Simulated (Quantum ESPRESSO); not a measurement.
# Which axis? Three views of MnCoGe

MnCoGe, hexagonal, space group P6₃/mmc (No. 194), a = 4.082 Å and c = 5.119 Å. Cell and atoms were relaxed with PBE in Quantum ESPRESSO.

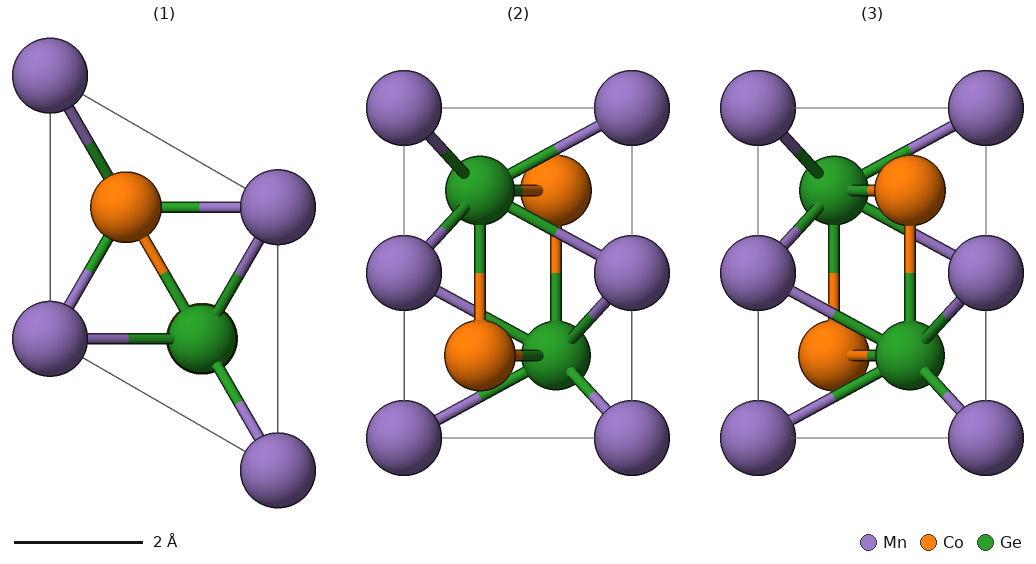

**Which panel looks down c?** Panel (1). Down c the outline of a hexagonal cell is a rhombus with angles of 60° and 120°, 4.08 Å on a side. The other two show rectangles of 3.53 by 5.12 Å, since a and b make an angle of 120° and so one of them is seen foreshortened.

Atoms that lie behind one another merge in such a view: the 16 balls drawn show at 10 places down a, 10 places down b and 6 places down c.

Measured cost: 11 min on 4 MPI ranks of Arm Neoverse V1, shared host (Quantum ESPRESSO's pw.x, cell relaxation, PBE, spin-polarised, MnCoGe, 6 atoms, k-mesh 6×6×6, cutoff 884.4 eV).

[This study's Quantum ESPRESSO runs used version 7.5.]
